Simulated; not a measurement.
## SiC: single-point calculation

SiC (P6₃mc, 32 atoms in the cell), computed with DFT, r2SCAN, plane waves, PAW, no spin polarisation.

The structure derives from a Materials Project entry.

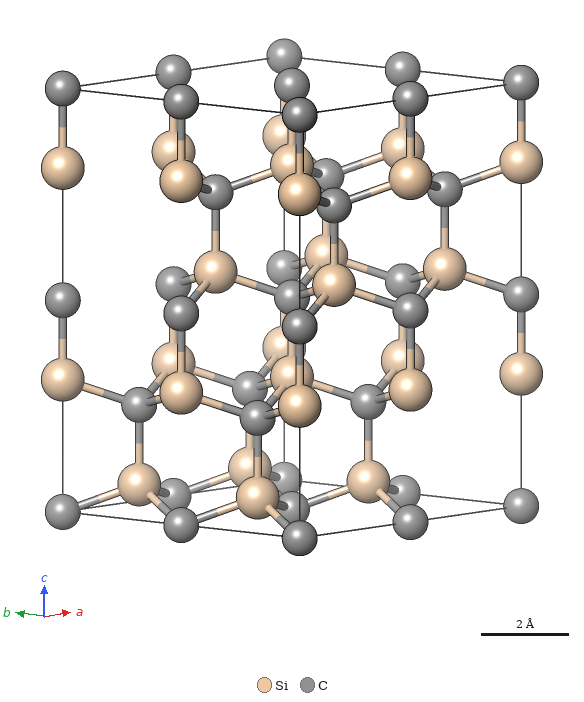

*The input geometry (ball-and-stick view of the cell of the calculation, seen at an oblique angle).*

## Input file
```yaml
crystal:
  lattice:
    - [6.1551186199, -5.8e-09, 0.0]
    - [-3.077559315, -5.3304890853, 0.0]
    - [0.0, 0.0, -10.0767692094]
  atoms:
    - { symbol: Si, position: [0.1666666667, 0.3333333333, 0.0621623809] }
    - { symbol: Si, position: [0.6666666667, 0.3333333333, 0.0621623809] }
    - { symbol: Si, position: [0.1666666667, 0.8333333333, 0.0621623809] }
    - { symbol: Si, position: [0.6666666667, 0.8333333333, 0.0621623809] }
    - { symbol: Si, position: [0.8333333333, 0.1666666667, 0.5621623809] }
    - { symbol: Si, position: [0.3333333333, 0.1666666667, 0.5621623809] }
    - { symbol: Si, position: [0.8333333333, 0.6666666667, 0.5621623809] }
    - { symbol: Si, position: [0.3333333333, 0.6666666667, 0.5621623809] }
    - { symbol: Si, position: [0.0, 0.0, 0.3121068174] }
    - { symbol: Si, position: [0.5, 0.0, 0.3121068174] }
    - { symbol: Si, position: [0.0, 0.5, 0.3121068174] }
    - { symbol: Si, position: [0.5, 0.5, 0.3121068174] }
    - { symbol: Si, position: [0.0, 0.5, 0.8121068174] }
    - { symbol: Si, position: [0.5, 0.5, 0.8121068174] }
    - { symbol: Si, position: [0.0, 1.0, 0.8121068174] }
    - { symbol: Si, position: [0.5, 1.0, 0.8121068174] }
    - { symbol: C, position: [0.1666666667, 0.3333333333, 0.2501959953] }
    - { symbol: C, position: [0.6666666667, 0.3333333333, 0.2501959953] }
    - { symbol: C, position: [0.1666666667, 0.8333333333, 0.2501959953] }
    - { symbol: C, position: [0.6666666667, 0.8333333333, 0.2501959953] }
    - { symbol: C, position: [0.8333333333, 0.1666666667, 0.7501959953] }
    - { symbol: C, position: [0.3333333333, 0.1666666667, 0.7501959953] }
    - { symbol: C, position: [0.8333333333, 0.6666666667, 0.7501959953] }
    - { symbol: C, position: [0.3333333333, 0.6666666667, 0.7501959953] }
    - { symbol: C, position: [0.5, 0.0, 0.4995358063] }
    - { symbol: C, position: [0.0, 0.0, 0.4995358063] }
    - { symbol: C, position: [0.5, 0.5, 0.4995358063] }
    - { symbol: C, position: [0.0, 0.5, 0.4995358063] }
    - { symbol: C, position: [0.5, 0.5, 0.9995358063] }
    - { symbol: C, position: [0.0, 0.5, 0.9995358063] }
    - { symbol: C, position: [0.5, 1.0, 0.9995358063] }
    - { symbol: C, position: [0.0, 1.0, 0.9995358063] }
basis:
  ecutwfc: 500
  xc_grid: 3
kpoints:
  mp_grid: { grid: [2, 2, 2], shift: [0.0, 0.0, 0.0] }
hamiltonian:
  xc: r2scan
scf:
  occupations: { method: gaussian, width: 0.05 }
output:
  forces: true
  eigenvalues: true
  stress: true
```

Run as:
```bash
dft run input.yaml --threads 8 --pin off --max-ram 20480MiB --backend cpu --events-out ev --progress --plain --runs-dir out
```

## The program's output
```
Engine: dft, x86_64-unknown-linux-gnu
Pseudopotentials: kind: paw
Pseudopotential: Si, paw, valence charge 4, recommended cutoff 500 eV (meta_gga), Si.paw
Pseudopotential: C, paw, valence charge 4, recommended cutoff 500 eV (meta_gga), C.paw
Functional definition: r2SCAN
  parameter k0 = 0.174
  parameter k1 = 0.065
  parameter a1 = 4.9479
  exchange = r2scan_x(k0 = k0, k1 = k1, a1 = a1)
  correlation = r2scan_c
Crystal: 32 atoms, lattice volume = 330.617 Å³
Basis set: ecut = 500 eV, 8437 PW (Γ), exchange–correlation on 135×135×225 points (27 copies of the dense FFT grid, shifted against one another)
Bands: 96, of which v1, the nominal top of the filled ones, is band 64 counted from 1 (63 counted from 0)
Symmetry: 48 space group operations
Space group: P63mc (ITA 186), of the structure as read, at distance tolerance 6.9e-5 Å
k-points: 4 of 8
Non-local potential: Si, projectors of the file, l = 0: 2, l = 1: 2, l = 2: 2
Non-local potential: C, projectors of the file, l = 0: 2, l = 1: 2, l = 2: 1
PAW form: soft (Blöchl's): semilocal exchange-correlation on the pseudo side does not see the compensation charge
PAW frozen core: Si, regenerated for the run's functional (the file was generated under x = pbe(κ = 0.804, μ = 0.2195149727645171), c = pbe(β = 0.06672455060314922))
PAW frozen core: C, regenerated for the run's functional (the file was generated under x = pbe(κ = 0.804, μ = 0.2195149727645171), c = pbe(β = 0.06672455060314922))
PAW one-centre angular grid: Si, 302 points (default); XC on 160 Gauss nodes
PAW one-centre angular grid: C, 302 points (default); XC on 239 of its mesh's 2573 points in the sphere
Initial density: superposition of atomic densities (neutral atoms: chi_scale 0, normalization atom), corrected by the library's trained network
Initial wavefunctions: pseudopotential atomic-orbital guess
Functional: x = r2scan, c = r2scan; τ floored in thin density (d = 2e-4 eV/Å³)
SCF iter   1: F=—  HF=-14259.613163 eV  |F-HF|=—  |Δ(HF+E_count)|=         —  Δρ=6.63e-3  dr2=1.20e-1  dr2_τ=3.24e0  ethr=1.77e-3  ⟨swp⟩=6.2  Hψ=1797  notcnv=0  defer=24
preconditioner: auto → Resta (q_TF=auto, 2.329 Å⁻¹)  ε∞=4.3  [insulator: Δε(μ)=2.540 eV  Ē_g=12.794 eV  σ=0.050 eV  W_gap=1.00  n_scr=66 (ndim 8)  ℏωp=23.1 eV  f_vac=0.000  D(μ)=0.00/eV (n_scr^D=0)  ε∞_Penn≈4.3]
SCF iter   2: F=—  HF=-14260.359623 eV  |F-HF|=—  |Δ(HF+E_count)|=   7.46e-1  Δρ=5.00e-3  dr2=5.94e-2  dr2_τ=7.96e-4  ethr=9.37e-5  ⟨swp⟩=2.0  Hψ=724  notcnv=0  defer=104
SCF iter   3: F=—  HF=-14260.354975 eV  |F-HF|=—  |Δ(HF+E_count)|=   4.65e-3  Δρ=1.22e-3  dr2=5.07e-3  dr2_τ=2.25e-4  ethr=4.64e-5  ⟨swp⟩=2.0  Hψ=560  notcnv=0  defer=28
automatic band count: iteration 3 solves 77 bands in place of 96: the levels show a gap, and the empty bands left out lie too high to hold charge; the band table lists the bands solved (type scf.n_extra_bands for more)
SCF iter   4: F=—  HF=-14260.355320 eV  |F-HF|=—  |Δ(HF+E_count)|=   3.44e-4  Δρ=2.05e-4  dr2=8.64e-5  dr2_τ=1.60e-5  ethr=3.96e-6  ⟨swp⟩=2.0  Hψ=536  notcnv=0  defer=28
SCF iter   5: F=—  HF=-14260.355074 eV  |F-HF|=—  |Δ(HF+E_count)|=   2.45e-4  Δρ=5.42e-5  dr2=7.14e-6  dr2_τ=4.50e-7  ethr=6.75e-8  ⟨swp⟩=2.5  Hψ=545  notcnv=0  defer=28
SCF iter   6: F=—  HF=-14260.355078 eV  |F-HF|=—  |Δ(HF+E_count)|=   3.31e-6  Δρ=1.93e-5  dr2=1.01e-6  dr2_τ=6.09e-8  ethr=5.58e-9  ⟨swp⟩=2.0  Hψ=482  notcnv=0  defer=28
SCF iter   7: F=-14260.355078 eV  HF=-14260.355078 eV  |F-HF|=7.23e-9  |Δ(HF+E_count)|=   1.98e-7  Δρ=2.28e-6  dr2=1.57e-8  dr2_τ=9.02e-10  ethr=7.81e-11  ⟨swp⟩=9.0  Hψ=1560  notcnv=0
SCF 1 converged in 7 iterations: F = -14260.355078 eV  dr2 = 1.57e-8
  greatest PAW one-centre occupation: 0.656 electrons in one spin orbital (limit 2), on the C atom at site 23 (counted from 0), in its partial waves of l = 0
```

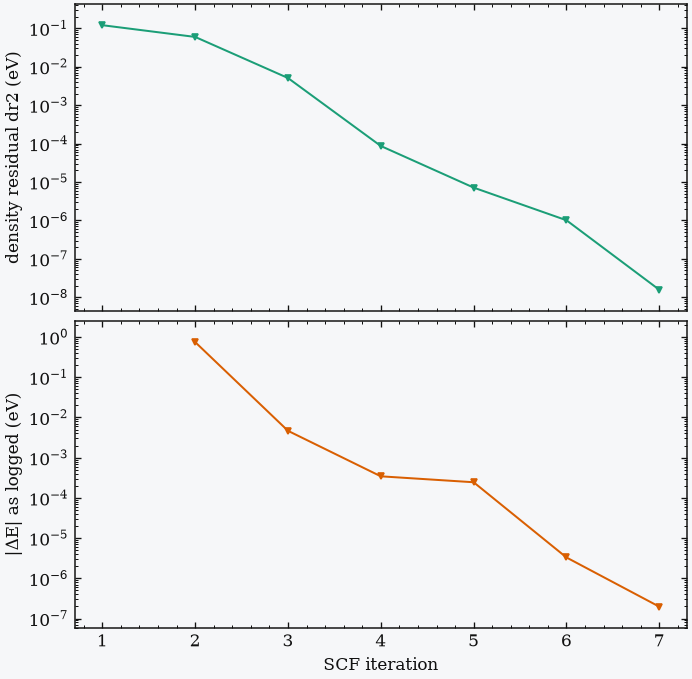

*Convergence of the self-consistent field: density residual dr2 and size of the energy change against the SCF iteration.*

The residual falls at every step.

```
SCF converged after 7 iterations
Free energy (F): -14260.355078 eV
Harris-Foulkes:  -14260.355078 eV  (|F-HF|=7.23e-9)
Internal energy: -14260.355078 eV  (E = F + TS)
E sigma→0 (E₀):  -14260.355078 eV
Fermi energy:    10.764614 eV
--- Per-component energies (eV) ---
  E_band       = 412.841038
  E_kinetic    = 2181.750601
  E_local      = -1667.877425  (includes V_loc(G=0)·N_el)
  E_nonlocal   = 804.494020
  E_hartree    = 525.614219
  E_xc         = -1622.225252
  E_vxc        = -1898.833149  (∫ρ·V_xc dr)
  E_paw        = -9925.170780  (= ΣΔE_a)
  E_vpaw       = -146.979113  (= ΣTr[D̂ρ^β])
  E_aug_tail   = 0.000131  (compensation charges beyond the density's cutoff)
  E_vtau       = 89.056459  (kinetic-family band-sum trace: ∫τ·v_τ [+ j·A + Jᵃ·Aᵃ] dr)
  E_ewald      = -4555.321283
  E_core_change = -1.619307  (= ΣΔE_core)
  E_smearing   = -0.000000  (= −TS)
  E_closure    = -0.000000  (closes the sum)
  Σ components = -14260.355078   (vs F -14260.355078, Δ=0.00e0)
--- Forces (eV/Å), atoms counted from 1 ---
  atom   1  Si    -0.00000000     0.00000000     0.03671907
  atom   2  Si     0.00000000     0.00000000     0.03671907
  atom   3  Si    -0.00000000     0.00000000     0.03671907
  atom   4  Si    -0.00000000     0.00000000     0.03671907
  atom   5  Si     0.00000000    -0.00000000     0.03671907
  atom   6  Si     0.00000000    -0.00000000     0.03671907
  atom   7  Si     0.00000000    -0.00000000     0.03671907
  atom   8  Si     0.00000000    -0.00000000     0.03671907
  atom   9  Si    -0.00000000    -0.00000000     0.03788563
  atom  10  Si    -0.00000000    -0.00000000     0.03788563
  atom  11  Si    -0.00000000    -0.00000000     0.03788563
  atom  12  Si    -0.00000000     0.00000000     0.03788563
  atom  13  Si     0.00000000    -0.00000000     0.03788563
  atom  14  Si    -0.00000000     0.00000000     0.03788563
  atom  15  Si     0.00000000     0.00000000     0.03788563
  atom  16  Si     0.00000000     0.00000000     0.03788563
  atom  17  C      0.00000000     0.00000000    -0.04146613
  atom  18  C     -0.00000000    -0.00000000    -0.04146613
  atom  19  C      0.00000000     0.00000000    -0.04146613
  atom  20  C      0.00000000    -0.00000000    -0.04146613
  atom  21  C     -0.00000000    -0.00000000    -0.04146613
  atom  22  C     -0.00000000    -0.00000000    -0.04146613
  atom  23  C     -0.00000000    -0.00000000    -0.04146613
  atom  24  C     -0.00000000    -0.00000000    -0.04146613
  atom  25  C     -0.00000000    -0.00000000    -0.03313813
  atom  26  C     -0.00000000     0.00000000    -0.03313813
  atom  27  C     -0.00000000     0.00000000    -0.03313813
  atom  28  C     -0.00000000     0.00000000    -0.03313813
  atom  29  C      0.00000000    -0.00000000    -0.03313813
  atom  30  C      0.00000000    -0.00000000    -0.03313813
  atom  31  C      0.00000000    -0.00000000    -0.03313813
  atom  32  C      0.00000000    -0.00000000    -0.03313813
  max |Σ_I F_I| component: 3.50e-6 eV/Å
--- Stress (GPa, compression-positive) ---
        0.567879       0.000000       0.000000
        0.000000       0.567879      -0.000000
       -0.000000       0.000000      -0.730275
  P = ⅓ Tr σ = 0.1352 GPa (1.352 kbar)
--- Band table (eV) ---
  k-point 0: bands = ["-6.8041", "-5.5862", "-5.5460", "-3.3101", "-3.3101", "-3.3101", "-3.1679", "-2.7527", "-2.7527", "-2.7527", "-2.5225", "-2.5225", "-2.5225", "-1.7727", "-1.7727", "-1.7727", "0.5552", "0.6380", "0.6380", "0.6380", "0.9472", "0.9472", "0.9472", "2.1685", "2.1685", "2.1685", "2.5869", "2.5869", "2.5869", "4.3954", "4.3954", "4.3954", "4.9004", "4.9487", "5.2422", "5.2422", "5.2422", "6.0641", "6.0641", "6.0641", "6.9716", "6.9716", "6.9716", "6.9982", "6.9982", "6.9982", "7.1469", "7.1469", "7.1469", "7.8314", "7.8314", "7.8314", "8.2248", "8.2248", "8.2947", "8.2947", "8.2947", "8.7102", "8.7102", "8.8611", "8.8611", "9.4288", "9.4744", "9.4744", "12.0553", "12.0553", "12.0553", "12.2191", "12.2191", "12.2191", "14.1756", "14.1756", "14.1756", "14.7204", "14.7204", "14.7204", "15.1187"]
  k-point 1: bands = ["-6.4881", "-6.4881", "-4.1780", "-4.1780", "-3.1230", "-3.1230", "-3.1230", "-3.1230", "-3.1230", "-3.1230", "-2.0835", "-2.0835", "-2.0835", "-2.0835", "-2.0835", "-2.0835", "1.1036", "1.1036", "1.1036", "1.1036", "1.1036", "1.1036", "1.8313", "1.8313", "1.8313", "1.8313", "1.8313", "1.8313", "2.0795", "2.0795", "5.4989", "5.4989", "5.4989", "5.4989", "5.4989", "5.4989", "6.3091", "6.3091", "6.3091", "6.3091", "6.3091", "6.3091", "6.8953", "6.8953", "6.8953", "6.8953", "6.8953", "6.8953", "7.8454", "7.8454", "7.8454", "7.8454", "7.8454", "7.8454", "7.8684", "7.8684", "8.3762", "8.3762", "8.3762", "8.3762", "9.2575", "9.2575", "9.2575", "9.2575", "12.5002", "12.5002", "12.5002", "12.5002", "12.5002", "12.5002", "14.1441", "14.1441", "14.1441", "14.1441", "14.1441", "14.1441", "15.3329"]
  k-point 2: bands = ["-5.7000", "-5.7000", "-4.5324", "-4.5324", "-4.4858", "-4.4858", "-3.7076", "-3.7076", "-2.7757", "-2.7757", "-2.7111", "-2.7111", "-2.3020", "-2.3020", "-1.4814", "-1.4814", "1.5082", "1.5082", "1.9367", "1.9367", "2.1284", "2.1284", "2.3312", "2.3312", "3.3288", "3.3288", "3.9507", "3.9507", "3.9610", "3.9610", "4.1399", "4.1399", "4.3259", "4.3259", "4.6939", "4.6939", "4.6985", "4.6985", "5.6351", "5.6351", "6.0394", "6.0394", "6.1960", "6.1960", "6.2969", "6.2969", "6.7732", "6.7732", "6.7748", "6.7748", "6.9092", "6.9092", "7.2776", "7.2776", "7.4134", "7.4134", "7.7304", "7.7304", "7.7715", "7.7715", "8.6189", "8.6189", "8.8991", "8.8991", "13.5560", "13.5560", "13.7077", "13.7077", "14.2293", "14.2293", "14.4250", "14.4250", "14.7618", "14.7618", "15.0488", "15.0488", "16.1381"]
  k-point 3: bands = ["-5.3946", "-5.3946", "-5.3946", "-5.3946", "-3.4498", "-3.4498", "-3.4498", "-3.4498", "-3.2036", "-3.2036", "-3.2036", "-3.2036", "-1.8831", "-1.8831", "-1.8831", "-1.8831", "1.8653", "1.8653", "1.8653", "1.8653", "2.6634", "2.6634", "2.6634", "2.6634", "2.7985", "2.7985", "2.7985", "2.7985", "4.5495", "4.5495", "4.5495", "4.5495", "4.6673", "4.6673", "4.6673", "4.6673", "5.1123", "5.1123", "5.1123", "5.1123", "5.7790", "5.7790", "5.7790", "5.7790", "5.8454", "5.8454", "5.8454", "5.8454", "7.1350", "7.1350", "7.1350", "7.1350", "7.7468", "7.7468", "7.7468", "7.7468", "8.1459", "8.1459", "8.1459", "8.1459", "8.5140", "8.5140", "8.5140", "8.5140", "13.7984", "13.7984", "13.7984", "13.7984", "13.8788", "13.8788", "13.8788", "13.8788", "15.5577", "15.5577", "15.5577", "15.5577", "15.7254"]
```

## Results in brief

| quantity | value |
| --- | --- |
| outcome | converged |
| space group (tolerance 0.01 Å) | P6₃mc (186) |
| electrons treated | 128 |
| free energy | −14260.3551 eV |
| Fermi energy | 10.765 eV |
| gap on the k-point mesh | 2.58 eV |
| pressure | 0.14 GPa |
| largest force (length of the vector) | 0.041 eV/Å |
| hardware | 8 threads of Intel Xeon (Sapphire Rapids), 32 GiB of memory available, shared host |
| wall time | 1.9 s (CPU time 12 s) |
| peak memory | 1.4 GiB |

## Remarks

Settings chosen away from the usual ones: scf.occupations.width set to 0.05 (from 0.01).
